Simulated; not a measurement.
**Al$_{3}$Ni$_{2}$: single-point calculation**

Al$_{3}$Ni$_{2}$ (P-3m1, 5 atoms in the cell), computed with DFT PBEsol, scalar-relativistic, plane waves, PAW, no spin polarisation.

The structure derives from a Materials Project entry. It belongs to a series of runs on one base structure; here: bulk in the cell of the (1 0 0) plane.

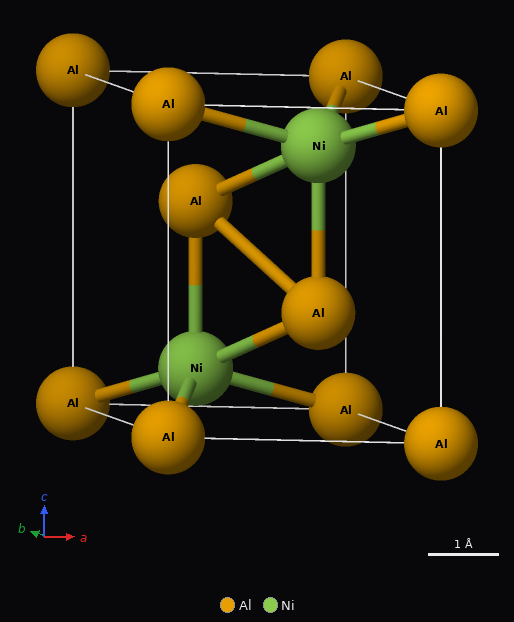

The structure as given in the input (ball-and-stick view of the cell of the calculation, set on other vectors, seen slightly off an axis). An atom can appear more than once, as a periodic image.

**Input file**
```yaml
crystal:
  lattice:
    - [4.003139638, 0.0, 0.0]
    - [0.0, 4.8594646026, 0.0]
    - [2.001569819, 0.0, 3.4668206214]
  atoms:
    - { symbol: Al, position: [0.0, 0.0, 0.0] }
    - { symbol: Al, position: [0.3333333333, 0.3522170943, 0.3333333333] }
    - { symbol: Al, position: [0.6666666667, 0.6477829057, 0.6666666667] }
    - { symbol: Ni, position: [0.3333333333, 0.8544290937, 0.3333333333] }
    - { symbol: Ni, position: [0.6666666667, 0.1455709063, 0.6666666667] }
basis:
  ecutwfc: 420
kpoints:
  mp_grid: { grid: [9, 7, 10] }
hamiltonian:
  xc: pbesol
scf:
  occupations: { method: gaussian, width: 0.1 }
output:
  forces: true
  stress: true
  eigenvalues: true
```

Launch command:
```bash
dft run input.yaml --threads 2 --pin off --max-ram 5120MiB --backend cpu --events-out ev --progress --plain --runs-dir out
```

**Output**
```
Warning: crystal.symmetry: narrowed to the stabiliser of the k-point mesh — unitary ops 12 → 2; excluded 10 operations that carry a point of the 9×7×10 mesh (shift [0, 0, 0]) off the mesh (the run samples exactly the mesh kpoints.mp_grid names, as under crystal.symmetry.detect: false, and its converged state has the mesh's symmetry, not the crystal's; ε∞, the Born charges and the force constants of a linear response (`dielectric:` by the response, `phonons.method: dfpt`) are averaged over those of the crystal's operations that the state keeps within a tolerance, where `mesh_tensors`, `unaveraged_element` or `gamma_mean_max_change_ev_ang2` stands beside them; a row that `dielectric.field_direction` solves alone is averaged likewise, with nothing beside; a Γ-centred mesh of equal divisions is mapped onto itself by every operation and keeps the whole group, as does a half-shifted one under kpoints.further_shifts: images)
Engine: dft, x86_64-unknown-linux-gnu
Pseudopotentials: kind: paw
Pseudopotential: Al, paw, valence charge 3, recommended cutoff 420 eV (normal), Al.paw
Pseudopotential: Ni, paw, valence charge 18, recommended cutoff 420 eV (normal), Ni.paw
Functional definition: PBEsol
  exchange = pbesol_x
  correlation = pbesol_c
Crystal: 5 atoms, lattice volume = 67.440 Å³
Basis set: ecut = 420 eV, 1325 PW (Γ), exchange–correlation on 54×72×54 points (8 copies of the dense FFT grid, shifted against one another)
Bands: 28, of which v1, the nominal top of the filled ones, is band 23 counted from 1 (22 counted from 0)
Symmetry: 2 space group operations
k-points: 316 of 630
Non-local potential: Al, projectors of the file, l = 0: 2, l = 1: 2, l = 2: 1
Non-local potential: Ni, projectors of the file, l = 0: 3, l = 1: 2, l = 2: 3, l = 3: 1
PAW form: soft (Blöchl's): semilocal exchange-correlation on the pseudo side does not see the compensation charge
PAW frozen core: Al, regenerated for the run's functional, and the local potential with it (the file was generated under x = pbe(κ = 0.804, μ = 0.2195149727645171), c = pbe(β = 0.06672455060314922))
PAW frozen core: Ni, regenerated for the run's functional, and the local potential with it (the file was generated under x = pbe(κ = 0.804, μ = 0.2195149727645171), c = pbe(β = 0.06672455060314922))
PAW one-centre angular grid: Al, 110 points (default); XC on 64 Gauss nodes
PAW one-centre angular grid: Ni, 590 points (default); XC on 64 Gauss nodes
Initial density: superposition of atomic densities (neutral atoms: chi_scale 0, normalization atom), corrected by the library's trained network
Initial wavefunctions: pseudopotential atomic-orbital guess
Functional: x = pbesol(κ = 0.804, μ = 0.12345679012345678), c = pbesol(β = 0.046)
SCF iter   1: F=—  HF=-13186.712703 eV  |F-HF|=—  |Δ(HF+E_count)|=         —  Δρ=1.44e-2  dr2=7.85e-2  ethr=1.77e-3  ⟨swp⟩=6.3  Hψ=40359  notcnv=0
preconditioner: auto → Kerker (q_TF=auto, 2.550 Å⁻¹)  [metal: Δε(μ)=0.004 eV  Ē_g=6.702 eV  σ=0.100 eV  W_gap=0.02  n_scr=20 (ndim 8)  ℏωp=24.3 eV  f_vac=0.000  D(μ)=1.14/eV (n_scr^D=2)]
SCF iter   2: F=—  HF=-13186.701227 eV  |F-HF|=—  |Δ(HF+E_count)|=   1.15e-2  Δρ=3.15e-3  dr2=4.39e-3  ethr=1.74e-4  ⟨swp⟩=3.0  Hψ=16987  notcnv=0  defer=282
SCF iter   3: F=—  HF=-13186.700573 eV  |F-HF|=—  |Δ(HF+E_count)|=   6.54e-4  Δρ=8.04e-4  dr2=4.94e-4  ethr=9.76e-6  ⟨swp⟩=1.7  Hψ=12212  notcnv=0  defer=282
SCF iter   4: F=—  HF=-13186.700440 eV  |F-HF|=—  |Δ(HF+E_count)|=   1.33e-4  Δρ=1.52e-4  dr2=2.38e-5  ethr=1.10e-6  ⟨swp⟩=2.1  Hψ=12534  notcnv=0  defer=282
SCF iter   5: F=—  HF=-13186.700376 eV  |F-HF|=—  |Δ(HF+E_count)|=   6.41e-5  Δρ=6.96e-5  dr2=2.82e-6  ethr=5.30e-8  ⟨swp⟩=2.1  Hψ=13806  notcnv=0  defer=282
SCF iter   6: F=—  HF=-13186.700375 eV  |F-HF|=—  |Δ(HF+E_count)|=   2.46e-7  Δρ=1.77e-5  dr2=1.37e-7  ethr=6.28e-9  ⟨swp⟩=2.0  Hψ=12030  notcnv=0  defer=282
SCF iter   7: F=-13186.700375 eV  HF=-13186.700375 eV  |F-HF|=2.36e-10  |Δ(HF+E_count)|=   2.83e-8  Δρ=3.14e-6  dr2=1.01e-8  ethr=2.22e-10  ⟨swp⟩=7.6  Hψ=39834  notcnv=0
SCF 1 converged in 7 iterations: F = -13186.700375 eV  dr2 = 1.01e-8
  greatest PAW one-centre occupation: 1.001 electrons in one spin orbital (limit 2), on the Ni atom at site 4 (counted from 0), in its partial waves of l = 1
SCF converged after 7 iterations
Free energy (F): -13186.700375 eV
Harris-Foulkes:  -13186.700375 eV  (|F-HF|=2.36e-10)
Internal energy: -13186.694520 eV  (E = F + TS)
E sigma→0 (E₀):  -13186.697448 eV
Entropy (-TS):   -0.005855 eV (-1.171 meV/atom)
Fermi energy:    11.254068 eV
--- Per-component energies (eV) ---
  E_band       = -761.182603
  E_kinetic    = 645.408818
  E_local      = -10237.583096  (includes V_loc(G=0)·N_el)
  E_nonlocal   = 1301.666798
  E_hartree    = 4450.663920
  E_xc         = -291.400837
  E_vxc        = -311.707833  (∫ρ·V_xc dr)
  E_paw        = -4555.394176  (= ΣΔE_a)
  E_vpaw       = -1060.297758  (= ΣTr[D̂ρ^β])
  E_aug_tail   = 0.001031  (compensation charges beyond the density's cutoff)
  E_ewald      = -4500.508973
  E_core_change = 0.451995  (= ΣΔE_core)
  E_smearing   = -0.005855  (= −TS)
  E_closure    = 0.000000  (closes the sum)
  Σ components = -13186.700375   (vs F -13186.700375, Δ=0.00e0)
--- Forces (eV/Å), atoms counted from 1 ---
  atom   1  Al     0.00000000     0.00000000     0.00000000
  atom   2  Al     0.00239564     0.01621252    -0.00504256
  atom   3  Al    -0.00239564    -0.01621252     0.00504256
  atom   4  Ni     0.00008441    -0.00334983    -0.00614668
  atom   5  Ni    -0.00008441     0.00334983     0.00614668
  max |Σ_I F_I| component: 0.00e0 eV/Å
--- Stress (GPa, compression-positive) ---
       -0.255516      -0.014406       0.002686
       -0.014406       0.590399       0.017071
        0.002686       0.017071      -0.305140
  P = ⅓ Tr σ = 0.0099 GPa (0.099 kbar)
--- Band table (eV; the first three rows and the last of 316) ---
  k-point 0: bands = ["-91.7946", "-91.7893", "-52.3641", "-52.3493", "-52.3454", "-52.3451", "-52.3237", "-52.3234", "0.7027", "6.0487", "6.4416", "7.6940", "7.6946", "8.2732", "8.2735", "9.1723", "9.1730", "9.5513", "9.6171", "9.6174", "10.0028", "12.5462", "12.5471", "14.4463", "14.4470", "15.6440", "16.0061", "18.2046"]
  k-point 1: bands = ["-91.7945", "-91.7894", "-52.3641", "-52.3515", "-52.3454", "-52.3430", "-52.3238", "-52.3232", "0.8280", "6.1236", "6.4857", "7.6349", "7.7437", "8.2051", "8.2995", "9.0930", "9.1458", "9.5171", "9.5929", "9.6085", "10.0502", "11.7336", "12.0665", "14.1737", "15.0648", "16.4376", "16.7270", "17.1607"]
  k-point 2: bands = ["-91.7942", "-91.7897", "-52.3640", "-52.3547", "-52.3459", "-52.3397", "-52.3241", "-52.3227", "1.2015", "6.3090", "6.5399", "7.4142", "7.8879", "8.0256", "8.3712", "8.8833", "9.0873", "9.4142", "9.5704", "9.6533", "10.0816", "10.6709", "11.2744", "13.8000", "15.3977", "15.9472", "16.1845", "17.0160"]
  k-point 315: bands = ["-91.7927", "-91.7912", "-52.3631", "-52.3605", "-52.3476", "-52.3338", "-52.3255", "-52.3213", "3.6814", "4.1226", "6.4439", "7.3576", "7.8297", "8.3308", "8.6890", "8.8011", "8.9389", "9.1193", "9.3263", "9.4122", "9.5994", "9.8043", "10.3729", "12.9603", "13.9916", "14.2367", "14.4385", "16.9262"]
```

**Key numbers**

- outcome: converged
- space group (tolerance 0.01 Å): P-3m1 (164)
- electrons treated: 45
- free energy: −13186.7004 eV
- Fermi energy: 11.254 eV
- gap on the k-point mesh: none (metallic)
- pressure: 0.01 GPa
- largest force (length of the vector): 0.017 eV/Å
- hardware: 2 threads of AMD EPYC (Zen 5), 32 GiB of memory available, shared host
- wall time: 5.2 s (CPU time 9.9 s)
- peak memory: 0.71 GiB

The program warns: the k-point mesh lowers the symmetry that the run can use. The run has no spin polarisation, so a magnetic state may lie lower.
